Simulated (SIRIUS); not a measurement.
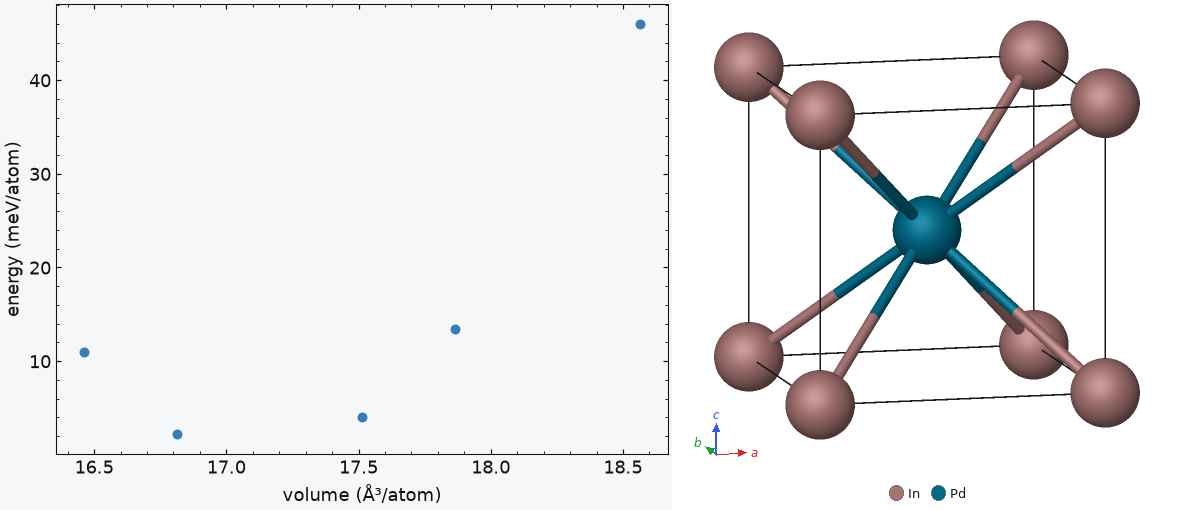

Plotted: energy against volume for InPd, space group Pm-3m (No. 221). The conventional cell is drawn beside the plot.

Cell as given: a = 3.272 Å, b = 3.272 Å, c = 3.272 Å, α = 90.00°, β = 90.00°, γ = 90.00°; 2 atoms.

Calculation (SIRIUS 7.12.0): all-electron LAPW DFT, no spin polarisation; energies at scaled volumes of the given cell, shape and fractions fixed, counted from the fit's minimum, third-order Birch-Murnaghan fit. Level: PBEsol.

k mesh 8×8×8; occupations Fermi–Dirac; smearing width 0.05 eV; potentials all electron FP LAPW; program settings basis apw+lo standard, gk cutoff 3.46 1/bohr, pw cutoff 20 1/bohr.

The points at volume 17.16 Å³/atom and 18.21 Å³/atom are left out of the plot. What values does the calculation give there?

| volume (Å³/atom) | energy (meV/atom) |
| --- | --- |
| 17.16 | 0.03 |
| 18.21 | 27.60 |

Time and hardware: the PBEsol equation of state behind this (2 atoms in its input) took 6.6 min of wall time on one thread of Arm Neoverse V2. The host was shared with other jobs.
